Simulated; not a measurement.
# Relaxation around W on the Ca site in CaWO₄

W on the Ca site in CaWO₄, a crystal with space group C2/c: charge state +2, in a supercell of 48 atoms. The atoms were relaxed with PBEsol.

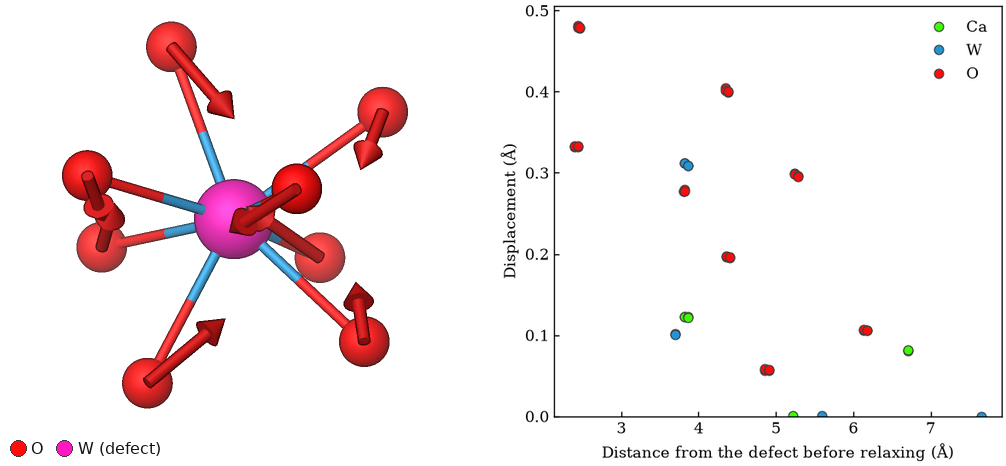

Left: the surroundings of the defect before relaxing, with arrows 3 times as long as the displacements. Right: how far each other atom moves.

The nearest neighbours of the W atom are eight O. Their distance from it shrinks from 2.44 to 2.10 Å on average. The largest displacement of another atom is 0.48 Å; beyond 3.7 Å, half the shortest distance between a defect and its periodic image, no atom moves by more than 0.41 Å.

Cost of the run (relaxation of atoms, PBEsol, Ca7W9O32, 48 atoms, charge +2, k-mesh 1×1×1, cutoff 420 eV): 47 s of wall time on 4 threads of Intel Xeon Platinum 8259CL at 2.50GHz (Skylake/Cascade Lake), shared host.
